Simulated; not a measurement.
## ThGeO4 (I4_1/amd): Sb_O, q = −1

One charge state (−1) of a substitutional impurity in ThGeO4 (I4_1/amd), run in a cell of 48 host atoms with 1 O taken out and 1 Sb put in.

Calculated with an electronic-structure code; plane-wave PAW DFT, r2SCAN; relaxation and single points of a defect supercell at fixed charge in a uniform background.

## 1. The starting structure

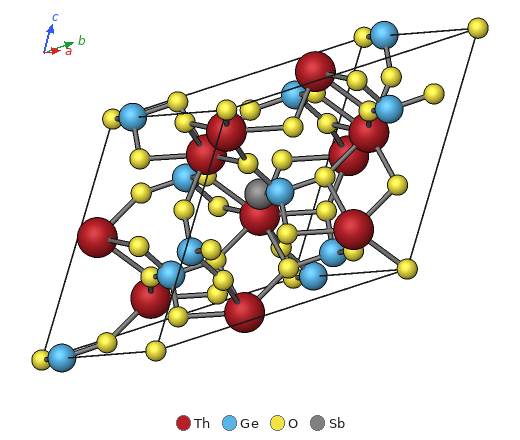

The cell as given, slightly off an axis (thorium red, germanium blue, oxygen yellow, antimony grey). Bonds to atoms that aren't drawn are left out. Some periodic images of atoms are drawn too.

The cell holds 48 atoms: 8 Th, 8 Ge, 31 O and 1 Sb. Its edges and angles: a = 9.781 Å, b = 9.781 Å, c = 10.265 Å, α = 58.3°, β = 58.3°, γ = 63.3°. It derives from ThGeO4 (space group I4_1/amd). Nearest the centre at fractional (0.321, 0.502, 0.498): Sb30 at 0.00 Å, Ge15 at 1.76 Å, Th5 at 2.36 Å, Th2 at 2.50 Å, O19 at 2.64 Å, O41 at 2.78 Å, O47 at 2.98 Å, O34 at 2.98 Å. The cell carries charge −1.

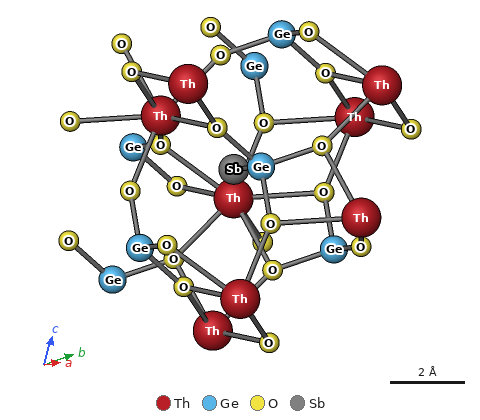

The atoms within 5 Å of the centre.

The host's dielectric constants go in as inputs: (3.93, 3.93, 4.27) for the electrons alone, (14.55, 14.55, 13.71) with the ions, from a response run on this crystal (DFPT, PBEsol) at that run's own cell.

The cell's shortest repeat is 9.8 Å.

## 2. Relaxing the atoms, r2SCAN

Random displacements of about 0.05 Å break the site symmetry at the start, so that the relaxation can reach a distorted minimum if there is one. Forces are taken at the zone centre alone. The cell holds 1 electron more than the neutral one, with a uniform background that keeps it neutral on the whole.

Contents of qm1.relax/input.yaml:

```yaml
crystal:
  lattice:
    - [0.0, 7.25863161, 6.55568554]
    - [7.25863161, 0.0, 6.55568554]
    - [7.25863161, 7.25863161, 0.0]
  atoms:
    - { symbol: Th, position: [0.0, 0.0, 0.5] }
    - { symbol: Th, position: [0.25, 0.25, 0.75] }
    - { symbol: Th, position: [0.5, 0.5, 0.0] }
    - { symbol: Th, position: [0.75, 0.75, 0.25] }
    - { symbol: Th, position: [0.125, 0.625, 0.375] }
    - { symbol: Th, position: [0.375, 0.875, 0.625] }
    - { symbol: Th, position: [0.625, 0.125, 0.875] }
    - { symbol: Th, position: [0.875, 0.375, 0.125] }
    - { symbol: Ge, position: [0.125, 0.625, 0.875] }
    - { symbol: Ge, position: [0.375, 0.875, 0.125] }
    - { symbol: Ge, position: [0.625, 0.125, 0.375] }
    - { symbol: Ge, position: [0.875, 0.375, 0.625] }
    - { symbol: Ge, position: [0.0, 0.0, 0.0] }
    - { symbol: Ge, position: [0.25, 0.25, 0.25] }
    - { symbol: Ge, position: [0.5, 0.5, 0.5] }
    - { symbol: Ge, position: [0.75, 0.75, 0.75] }
    - { symbol: O, position: [0.00240016, 0.82064224, 0.17935776] }
    - { symbol: O, position: [0.25240016, 0.07064224, 0.42935776] }
    - { symbol: O, position: [0.50240016, 0.32064224, 0.67935776] }
    - { symbol: O, position: [0.75240016, 0.57064224, 0.92935776] }
    - { symbol: O, position: [0.12740016, 0.44564224, 0.87259984] }
    - { symbol: O, position: [0.37740016, 0.69564224, 0.12259984] }
    - { symbol: O, position: [0.62740016, 0.94564224, 0.37259984] }
    - { symbol: O, position: [0.87740016, 0.19564224, 0.62259984] }
    - { symbol: O, position: [0.19564224, 0.87740016, 0.30435776] }
    - { symbol: O, position: [0.44564224, 0.12740016, 0.55435776] }
    - { symbol: O, position: [0.69564224, 0.37740016, 0.80435776] }
    - { symbol: O, position: [0.94564224, 0.62740016, 0.05435776] }
    - { symbol: O, position: [0.07064224, 0.25240016, 0.24759984] }
    - { symbol: O, position: [0.32064224, 0.50240016, 0.49759984] }
    - { symbol: O, position: [0.57064224, 0.75240016, 0.74759984] }
    - { symbol: O, position: [0.82064224, 0.00240016, 0.99759984] }
    - { symbol: O, position: [0.24759984, 0.42935776, 0.25240016] }
    - { symbol: O, position: [0.49759984, 0.67935776, 0.50240016] }
    - { symbol: O, position: [0.74759984, 0.92935776, 0.75240016] }
    - { symbol: O, position: [0.99759984, 0.17935776, 0.00240016] }
    - { symbol: O, position: [0.12259984, 0.80435776, 0.69564224] }
    - { symbol: O, position: [0.37259984, 0.05435776, 0.94564224] }
    - { symbol: O, position: [0.62259984, 0.30435776, 0.19564224] }
    - { symbol: O, position: [0.87259984, 0.55435776, 0.44564224] }
    - { symbol: O, position: [0.05435776, 0.37259984, 0.62740016] }
    - { symbol: O, position: [0.30435776, 0.62259984, 0.87740016] }
    - { symbol: O, position: [0.55435776, 0.87259984, 0.12740016] }
    - { symbol: O, position: [0.80435776, 0.12259984, 0.37740016] }
    - { symbol: O, position: [0.17935776, 0.99759984, 0.82064224] }
    - { symbol: O, position: [0.42935776, 0.24759984, 0.07064224] }
    - { symbol: O, position: [0.67935776, 0.49759984, 0.32064224] }
    - { symbol: O, position: [0.92935776, 0.74759984, 0.57064224] }
  supercell: [1, 1, 1]
  defects: [{ substitution: { at: 29, symbol: Sb } }]
total_charge: -1
basis:
  ecutwfc: 500
  xc_grid: 2
hamiltonian:
  xc: r2scan
kpoints:
  mp_grid: { grid: [1, 1, 1] }
scf:
  occupations: { method: fixed }
  max_iter: 60
output:
  forces: true
  charged_corrections:
    epsilon: [3.93, 3.93, 4.27]
    static_epsilon: [14.55, 14.55, 13.71]
relax:
  f_tol: 0.02
  max_steps: 80
  random_displacement: { amplitude: 0.05, seed: 8067 }
checkpoint:
  write: "../qm1.relax.run"
  compress: false
  write_wavefunctions: true
  write_every: 100000
```

Run with:

```bash
> dft run input.yaml --threads 4 --pin off --max-ram 7536MiB --backend cpu --events-out ev --progress --plain --runs-dir out
```

Numbers of over 12 decimals in the logs are rounded to 6 here.

The program printed:

```text
[... repeated set-up lines and file paths are left out, and long positions are rounded to six places ...]
Engine: dft, aarch64-unknown-linux-gnu
Pseudopotentials: kind: paw
Pseudopotential: Th, paw, valence charge 12, recommended cutoff 500 eV (meta_gga), Th.paw
Pseudopotential: Ge, paw, valence charge 14, recommended cutoff 500 eV (meta_gga), Ge.paw
Pseudopotential: O, paw, valence charge 6, recommended cutoff 500 eV (meta_gga), O.paw
Pseudopotential: Sb, paw, valence charge 15, recommended cutoff 500 eV (meta_gga), Sb.paw
Functional definition: r2SCAN
  parameter k0 = 0.174
  parameter k1 = 0.065
  parameter a1 = 4.9479
  exchange = r2scan_x(k0 = k0, k1 = k1, a1 = a1)
  correlation = r2scan_c
Crystal: 48 atoms, lattice volume = 690.808 Å³
Basis set: ecut = 500 eV, 17567 PW (Γ), exchange–correlation on 144×144×150 points (8 copies of the dense FFT grid, shifted against one another)
Bands: 253, of which v1, the nominal top of the filled ones, is band 205 counted from 1 (204 counted from 0)
Symmetry: 1 space group operations
k-points: 1
Non-local potential: Th, projectors of the file, l = 0: 3, l = 1: 2, l = 2: 2, l = 3: 3
Non-local potential: Ge, projectors of the file, l = 0: 2, l = 1: 2, l = 2: 3, l = 3: 1
Non-local potential: O, projectors of the file, l = 0: 2, l = 1: 2, l = 2: 1
Non-local potential: Sb, projectors of the file, l = 0: 2, l = 1: 2, l = 2: 2, l = 3: 2
PAW form: soft (Blöchl's): semilocal exchange-correlation on the pseudo side does not see the compensation charge
PAW frozen core: Th, regenerated for the run's functional (the file was generated under x = pbe(κ = 0.804, μ = 0.219515), c = pbe(β = 0.066725))
PAW frozen core: Ge, regenerated for the run's functional (the file was generated under x = pbe(κ = 0.804, μ = 0.219515), c = pbe(β = 0.066725))
PAW frozen core: O, regenerated for the run's functional (the file was generated under x = pbe(κ = 0.804, μ = 0.219515), c = pbe(β = 0.066725))
PAW frozen core: Sb, regenerated for the run's functional (the file was generated under x = pbe(κ = 0.804, μ = 0.219515), c = pbe(β = 0.066725))
PAW one-centre angular grid: Th, 974 points (default); XC on 160 Gauss nodes
PAW one-centre angular grid: Ge, 590 points (default); XC on 160 Gauss nodes
PAW one-centre angular grid: O, 302 points (default); XC on 160 Gauss nodes
PAW one-centre angular grid: Sb, 590 points (default); XC on 160 Gauss nodes
Initial density: superposition of atomic densities (neutral atoms scaled as one to the charged cell's electrons: chi_scale 0, normalization atom), corrected by the library's trained network
Initial wavefunctions: pseudopotential atomic-orbital guess
Functional: x = r2scan, c = r2scan; τ floored in thin density (d = 2e-4 eV/Å³)
SCF iter   1: F=—  HF=-164534.299418 eV  |F-HF|=—  |Δ(HF+E_count)|=         —  Δρ=1.06e-2  dr2=1.42e0  dr2_τ=2.48e0  ethr=1.77e-3  ⟨swp⟩=5.0  Hψ=899  notcnv=0  defer=44
preconditioner: auto → Resta (q_TF=auto, 2.501 Å⁻¹)  ε∞=3.6  [insulator: Δε(μ)=2.757 eV  Ē_g=17.328 eV  n_scr=172 (ndim 8)  ℏωp=27.7 eV  f_vac=0.071  ε∞_Penn≈3.6]
SCF iter   2: F=—  HF=-164535.327835 eV  |F-HF|=—  |Δ(HF+E_count)|=    1.03e0  Δρ=6.28e-3  dr2=3.42e-1  dr2_τ=1.62e-2  ethr=3.47e-4  ⟨swp⟩=4.0  Hψ=416  notcnv=0  defer=46
SCF iter   3: F=—  HF=-164535.263841 eV  |F-HF|=—  |Δ(HF+E_count)|=   6.40e-2  Δρ=1.94e-3  dr2=2.77e-2  dr2_τ=4.29e-3  ethr=8.33e-5  ⟨swp⟩=5.0  Hψ=410  notcnv=0  defer=46
SCF iter   4: F=—  HF=-164535.261666 eV  |F-HF|=—  |Δ(HF+E_count)|=   2.17e-3  Δρ=7.64e-4  dr2=3.43e-3  dr2_τ=4.47e-4  ethr=6.76e-6  ⟨swp⟩=3.0  Hψ=481  notcnv=0  defer=46
SCF iter   5: F=—  HF=-164535.261770 eV  |F-HF|=—  |Δ(HF+E_count)|=   1.04e-4  Δρ=2.63e-4  dr2=4.60e-4  dr2_τ=5.06e-5  ethr=8.36e-7  ⟨swp⟩=2.0  Hψ=355  notcnv=0  defer=46
SCF iter   6: F=—  HF=-164535.261879 eV  |F-HF|=—  |Δ(HF+E_count)|=   1.09e-4  Δρ=9.15e-5  dr2=5.97e-5  dr2_τ=4.38e-6  ethr=1.12e-7  ⟨swp⟩=2.0  Hψ=407  notcnv=0  defer=46
SCF iter   7: F=-164535.261883 eV  HF=-164535.261883 eV  |F-HF|=6.94e-7  |Δ(HF+E_count)|=   4.60e-6  Δρ=2.84e-5  dr2=5.21e-6  dr2_τ=4.60e-7  ethr=2.44e-9  ⟨swp⟩=5.0  Hψ=963  notcnv=0
SCF 1 converged in 7 iterations: F = -164535.261883 eV  dr2 = 5.21e-6
  greatest PAW one-centre occupation: 1.004 electrons in one spin orbital (limit 2), on the Sb atom at site 29 (counted from 0), in its partial waves of l = 2
relax step   1: F+E_penalty+E_count = -164535.26188280 eV  Δ(F+E_penalty+E_count) = +0.000e0 eV  max|allowed force component| = 2.673e1 eV/Å  Δτ_max = 0.0000 Å  (7 SCF iters, dr2 threshold 1.00e-5 eV, accepted)
[... the SCF cycles and remarks between the steps are left out from here to the last step ...]
relax step   2: F+E_penalty+E_count = -164542.98668278 eV  Δ(F+E_penalty+E_count) = -7.725e0 eV  max|allowed force component| = 9.062e0 eV/Å  Δτ_max = 0.1947 Å  (6 SCF iters, dr2 threshold 1.00e-4 eV, accepted)
relax step   3: F+E_penalty+E_count = -164546.46650635 eV  Δ(F+E_penalty+E_count) = -3.480e0 eV  max|allowed force component| = 2.205e0 eV/Å  Δτ_max = 0.1946 Å  (6 SCF iters, dr2 threshold 1.00e-4 eV, accepted)
relax step   4: F+E_penalty+E_count = -164547.64329273 eV  Δ(F+E_penalty+E_count) = -1.177e0 eV  max|allowed force component| = 8.255e-1 eV/Å  Δτ_max = 0.1985 Å  (7 SCF iters, dr2 threshold 1.00e-4 eV, accepted)
relax step   5: F+E_penalty+E_count = -164548.09090240 eV  Δ(F+E_penalty+E_count) = -4.476e-1 eV  max|allowed force component| = 3.962e-1 eV/Å  Δτ_max = 0.1963 Å  (6 SCF iters, dr2 threshold 4.26e-5 eV, accepted)
relax step   6: F+E_penalty+E_count = -164548.28459468 eV  Δ(F+E_penalty+E_count) = -1.937e-1 eV  max|allowed force component| = 3.136e-1 eV/Å  Δτ_max = 0.2000 Å  (6 SCF iters, dr2 threshold 2.20e-5 eV, accepted)
relax step   7: F+E_penalty+E_count = -164548.45364935 eV  Δ(F+E_penalty+E_count) = -1.691e-1 eV  max|allowed force component| = 3.960e-1 eV/Å  Δτ_max = 0.1952 Å  (6 SCF iters, dr2 threshold 2.26e-5 eV, accepted)
relax step   8: F+E_penalty+E_count = -164548.63480892 eV  Δ(F+E_penalty+E_count) = -1.812e-1 eV  max|allowed force component| = 3.817e-1 eV/Å  Δτ_max = 0.1951 Å  (6 SCF iters, dr2 threshold 9.83e-5 eV, accepted)
relax step   9: F+E_penalty+E_count = -164548.83047874 eV  Δ(F+E_penalty+E_count) = -1.957e-1 eV  max|allowed force component| = 3.855e-1 eV/Å  Δτ_max = 0.1958 Å  (7 SCF iters, dr2 threshold 1.00e-4 eV, accepted)
relax step  10: F+E_penalty+E_count = -164549.02272077 eV  Δ(F+E_penalty+E_count) = -1.922e-1 eV  max|allowed force component| = 2.665e-1 eV/Å  Δτ_max = 0.2000 Å  (7 SCF iters, dr2 threshold 1.00e-4 eV, accepted)
relax step  11: F+E_penalty+E_count = -164549.08739914 eV  Δ(F+E_penalty+E_count) = -6.468e-2 eV  max|allowed force component| = 3.546e-1 eV/Å  Δτ_max = 0.1938 Å  (7 SCF iters, dr2 threshold 3.40e-5 eV, accepted)
relax step  12: F+E_penalty+E_count = -164549.20260962 eV  Δ(F+E_penalty+E_count) = -1.152e-1 eV  max|allowed force component| = 3.002e-1 eV/Å  Δτ_max = 0.2000 Å  (7 SCF iters, dr2 threshold 6.01e-5 eV, accepted)
relax step  13: F+E_penalty+E_count = -164549.19909992 eV  Δ(F+E_penalty+E_count) = +3.510e-3 eV  max|allowed force component| = 5.269e-1 eV/Å  Δτ_max = 0.1053 Å  (6 SCF iters, dr2 threshold 6.46e-5 eV, rejected (line search))
relax step  14: F+E_penalty+E_count = -164549.24309789 eV  Δ(F+E_penalty+E_count) = -4.049e-2 eV  max|allowed force component| = 1.650e-1 eV/Å  Δτ_max = 0.0507 Å  (8 SCF iters, accepted)
relax step  15: F+E_penalty+E_count = -164549.24861369 eV  Δ(F+E_penalty+E_count) = -5.516e-3 eV  max|allowed force component| = 1.425e-1 eV/Å  Δτ_max = 0.0327 Å  (6 SCF iters, dr2 threshold 8.21e-6 eV, accepted)
relax step  16: F+E_penalty+E_count = -164549.24866311 eV  Δ(F+E_penalty+E_count) = -4.942e-5 eV  max|allowed force component| = 8.660e-2 eV/Å  Δτ_max = 0.0330 Å  (6 SCF iters, dr2 threshold 6.13e-6 eV, accepted)
relax step  17: F+E_penalty+E_count = -164549.25125697 eV  Δ(F+E_penalty+E_count) = -2.594e-3 eV  max|allowed force component| = 2.635e-2 eV/Å  Δτ_max = 0.0230 Å  (6 SCF iters, dr2 threshold 2.77e-6 eV, accepted)
SCF iter   1: F=—  HF=-164549.250404 eV  |F-HF|=—  |Δ(HF+E_count)|=         —  Δρ=5.99e-4  dr2=1.38e-3  dr2_τ=1.42e-2  ethr=4.61e-6  ⟨swp⟩=5.0  Hψ=511  notcnv=0  defer=46
SCF iter   2: F=—  HF=-164549.251823 eV  |F-HF|=—  |Δ(HF+E_count)|=   1.42e-3  Δρ=3.06e-4  dr2=3.10e-4  dr2_τ=2.39e-5  ethr=3.37e-7  ⟨swp⟩=2.0  Hψ=473  notcnv=0  defer=46
SCF iter   3: F=—  HF=-164549.251870 eV  |F-HF|=—  |Δ(HF+E_count)|=   4.69e-5  Δρ=1.10e-4  dr2=6.01e-5  dr2_τ=1.06e-5  ethr=7.55e-8  ⟨swp⟩=2.0  Hψ=370  notcnv=0  defer=44
SCF iter   4: F=—  HF=-164549.251630 eV  |F-HF|=—  |Δ(HF+E_count)|=   2.40e-4  Δρ=3.46e-5  dr2=5.96e-6  dr2_τ=1.14e-6  ethr=1.46e-8  ⟨swp⟩=2.0  Hψ=343  notcnv=0  defer=44
SCF iter   5: F=—  HF=-164549.251632 eV  |F-HF|=—  |Δ(HF+E_count)|=   2.06e-6  Δρ=1.21e-5  dr2=7.00e-7  dr2_τ=6.29e-8  ethr=1.45e-9  ⟨swp⟩=2.0  Hψ=343  notcnv=0  defer=44
SCF iter   6: F=—  HF=-164549.251632 eV  |F-HF|=—  |Δ(HF+E_count)|=   4.94e-7  Δρ=7.10e-6  dr2=2.89e-7  dr2_τ=4.26e-8  ethr=1.71e-10  ⟨swp⟩=2.0  Hψ=377  notcnv=0  defer=44
SCF iter   7: F=-164549.251632 eV  HF=-164549.251632 eV  |F-HF|=6.49e-9  |Δ(HF+E_count)|=   2.98e-8  Δρ=1.56e-6  dr2=1.29e-8  dr2_τ=1.06e-9  ethr=2.44e-11  ⟨swp⟩=3.0  Hψ=818  notcnv=0
SCF 18 converged in 7 iterations: F = -164549.251632 eV  dr2 = 1.29e-8
relax step  18: F+E_penalty+E_count = -164549.25163225 eV  Δ(F+E_penalty+E_count) = -3.753e-4 eV  max|allowed force component| = 1.216e-2 eV/Å  Δτ_max = 0.0080 Å  (7 SCF iters, accepted)
NSCF: frozen V_eff on 1 k-points
the band table was solved once a step of the walk had ended and its energy, with any forces and stress, was formed, with the checks that follow a solve (1206 applications of the Hamiltonian). They found nothing against the state; [...]
iter 1 solved again at ethr=3.16e-12 eV; its pass at ethr=3.10e-3 eV (dr2=1.29e-8 eV) is discarded
SCF iter   1: F=—  HF=-164549.251632 eV  |F-HF|=—  |Δ(HF+E_count)|=         —  Δρ=1.56e-6  dr2=1.29e-8  dr2_τ=1.07e-9  ethr=3.16e-12  ⟨swp⟩=2.0  Hψ=907  notcnv=0
SCF iter   2: F=-164549.251632 eV  HF=-164549.251632 eV  |F-HF|=3.49e-9  |Δ(HF+E_count)|=   5.30e-9  Δρ=8.90e-7  dr2=4.76e-9  dr2_τ=2.88e-10  ethr=3.16e-12  ⟨swp⟩=3.0  Hψ=584  notcnv=0
SCF 19 converged in 2 iterations: F = -164549.251632 eV  dr2 = 4.76e-9
NSCF: frozen V_eff on 1 k-points
the band table was solved once a step of the walk had ended and its energy, with any forces and stress, was formed, with the checks that follow a solve (794 applications of the Hamiltonian). They found nothing against the state; [...]
SCF converged after 2 iterations
Free energy (F): -164549.251632 eV
Harris-Foulkes:  -164549.251632 eV  (|F-HF|=3.49e-9)
Internal energy: -164549.251632 eV  (E = F + TS)
E sigma→0 (E₀):  -164549.251632 eV
Fermi energy:    9.939022 eV
--- Per-component energies (eV) ---
  E_band       = -1786.427171
  E_kinetic    = 8427.449787
  E_local      = -37515.877261  (includes V_loc(G=0)·N_el)
  E_nonlocal   = 6498.554076
  E_hartree    = 15338.725900
  E_xc         = -5966.078124
  E_vxc        = -5524.775005  (∫ρ·V_xc dr)
  E_paw        = -122483.821121  (= ΣΔE_a)
  E_vpaw       = -4679.482883  (= ΣTr[D̂ρ^β])
  E_aug_tail   = 0.031964  (compensation charges beyond the density's cutoff)
  E_vtau       = 330.220171  (kinetic-family band-sum trace: ∫τ·v_τ [+ j·A + Jᵃ·Aᵃ] dr)
  E_ewald      = -28840.248989
  E_core_change = -7.987864  (= ΣΔE_core)
  E_smearing   = -0.000000  (= −TS)
  E_closure    = 0.000000  (closes the sum)
  E_deformation_potential = -17.583973  (in the stress; not in F)
  Σ components = -164549.251632   (vs F -164549.251632, Δ=0.00e0)
--- Forces (eV/Å), atoms counted from 1 ---
  atom   1  Th    -0.00466491     0.00903479    -0.00262435
  atom   2  Th     0.00573459     0.00225874     0.00261217
  [... 2 atoms left out ...]
  atom   5  Th    -0.00042547    -0.00194947     0.00344462
  [... 9 atoms left out ...]
  atom  15  Ge    -0.00626883     0.01215991     0.01006320
  [... 3 atoms left out ...]
  atom  19  O     -0.00016817    -0.00542206     0.00157271
  [... 1 atom left out ...]
  atom  21  O      0.00194420     0.00157671    -0.00085227
  atom  22  O      0.00021606    -0.00034953    -0.00066963
  [... 7 atoms left out ...]
  atom  30  Sb     0.00494337    -0.00020584    -0.00443689
  [... 3 atoms left out ...]
  atom  34  O     -0.00356549    -0.00047127    -0.00294033
  [... 6 atoms left out ...]
  atom  41  O     -0.00100632    -0.00620851    -0.00082489
  [... 5 atoms left out ...]
  atom  47  O      0.00006674     0.00092820     0.00127265
  [... 1 atom left out ...]
  max |Σ_I F_I| component: 3.66e-4 eV/Å
--- Charged-cell corrections in eV (Makov–Payne, q = -1.000 e, ε = [14.550, 14.550, 13.710]) ---
  F (periodic)     = -164549.251632  (uncorrected; the corrections below are reported, never added to it)
  E_corr1          = +0.164905  (monopole, q²α_M/2ε̄L, of the cell on which ε is isotropic)
  F Makov-Payne    = -164549.086727  (F + E_corr1; no measured alignment; for a localised charge, not one spread in a band: unchecked)
  no potential alignment in this run, which stands beside a crystal: run the host's input off dft write-host-input, and read the two finished runs by dft place-levels (neither reads a slab, a wire or a sheet, whose cell leaves a vacuum)
--- Band table (eV) ---
  k-point 0: bands = ["-29.6192", "-29.6076", "-29.5916", "-29.5413", [... 245 left out ...] "14.4165", "14.4485", "14.4584", "14.4618"]
--- Relaxed structure (18 steps of the walk, 17 accepted, 0 SCFs on fresh bases) ---
  F+E_penalty+E_count = -164549.25163225 eV   max|allowed force component| = 1.216e-2 eV/Å
  atoms:
    - { symbol: Th, position: [0.002953, -0.006759, 0.498555] }
    - { symbol: Th, position: [0.248747, 0.244247, 0.760147] }
    [... 2 atoms left out ...]
    - { symbol: Th, position: [0.112549, 0.627353, 0.354892] }
    [... 9 atoms left out ...]
    - { symbol: Ge, position: [0.532958, 0.494940, 0.520057] }
    [... 3 atoms left out ...]
    - { symbol: O, position: [0.525245, 0.295925, 0.675301] }
    [... 1 atom left out ...]
    - { symbol: O, position: [0.132484, 0.408522, 0.921954] }
    - { symbol: O, position: [0.377787, 0.685968, 0.128978] }
    [... 7 atoms left out ...]
    - { symbol: Sb, position: [0.249980, 0.630850, 0.552741] }
    [... 3 atoms left out ...]
    - { symbol: O, position: [0.574409, 0.650530, 0.527979] }
    [... 6 atoms left out ...]
    - { symbol: O, position: [0.061863, 0.365124, 0.623277] }
    [... 5 atoms left out ...]
    - { symbol: O, position: [0.690376, 0.493872, 0.326753] }
    [... 1 atom left out ...]
```

Wall time 2.6 min (4 threads of Arm Neoverse V1, shared host); peak memory 1.3 GiB; 10 min of CPU time.

(Continued in part 2 of 3.)

[Logs are printed without paths, hosts, clocks, repeated set-up lines and the standing remarks that a program may print on its own settings, such as how far it seeks lower states.]

[Hosts, paths, dates, database ids (printed as entryN), source tags and the programs' standing remarks are cut or masked in the printed files.]

[A defect's name tells the site on which it was built; relaxed atoms can leave that site.]

[For some hosts the program warned that the k-mesh of the response run may be too coarse for force constants and the static dielectric constant; such warnings are not shown here.]
